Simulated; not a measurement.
# The crystal structure of SnCl₄

SnCl₄, monoclinic, space group P2₁/c (No. 14), a = 9.988 Å, b = 6.783 Å, c = 10.105 Å and β = 102.9°. Cell and atoms were relaxed with r²SCAN.

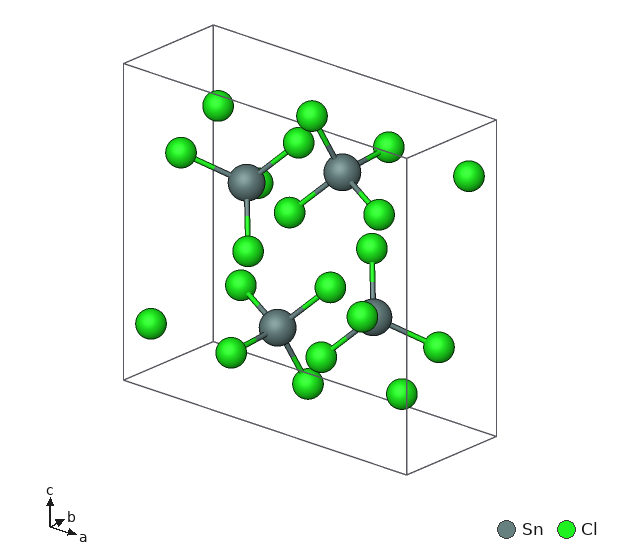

The frame is the conventional cell. Atoms beyond the cell are drawn where they complete the neighbours of those inside.

Each Sn has four Cl neighbours, 2.30 Å away, at the corners of a regular tetrahedron. No two SnCl₄ tetrahedra have an atom in common. Each Cl is bound to one Sn. The bonds drawn end within small groups of atoms, which aren't bound to one another.

With 4 formula units in a cell of 667.5 Å³ the density is 2.59 g/cm³. The run says nothing on whether this crystal structure is the stable one.

Run time: 2.7 min on 4 threads of Arm Neoverse V1, shared host (cell relaxation, r2SCAN, SnCl4, 20 atoms, k-mesh 3×4×3, cutoff 500 eV).
